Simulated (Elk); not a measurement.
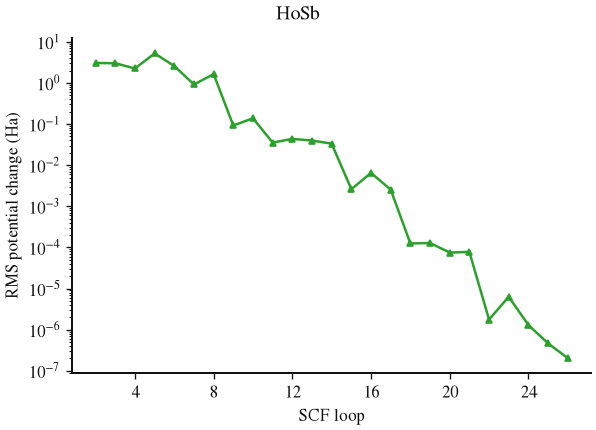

The plot shows the SCF loops of a calculation: RMS potential change. The target for the potential change is 10⁻⁶ Ha, and the program also tests an averaged energy change.

The run: HoSb (Fm-3m, 2 atoms in the cell), by DFT, PBE, all-electron APW+lo, Dirac cores, scalar-relativistic bands in Elk 11.2.3, patched build; R·Gmax 8, smearing of 0.054 eV, 9×9×9 k-mesh, collinear spins.
Setting under test: nxlo = 2 with conduction local orbitals.

**Did the calculation converge?**

Converged, in 26 loops. The potential change falls unevenly and jumps up by a factor of two or more 3 times on the way down. One closing loop follows, which isn't drawn. The state reached needn't be the lowest one.

**What is the potential change at the start and at the end?**

It starts near 3 and ends near 2 × 10⁻⁷ Ha.

Run time: the Elk run behind this (2 atoms in its input) took 4.3 min on one thread (processor not recorded).
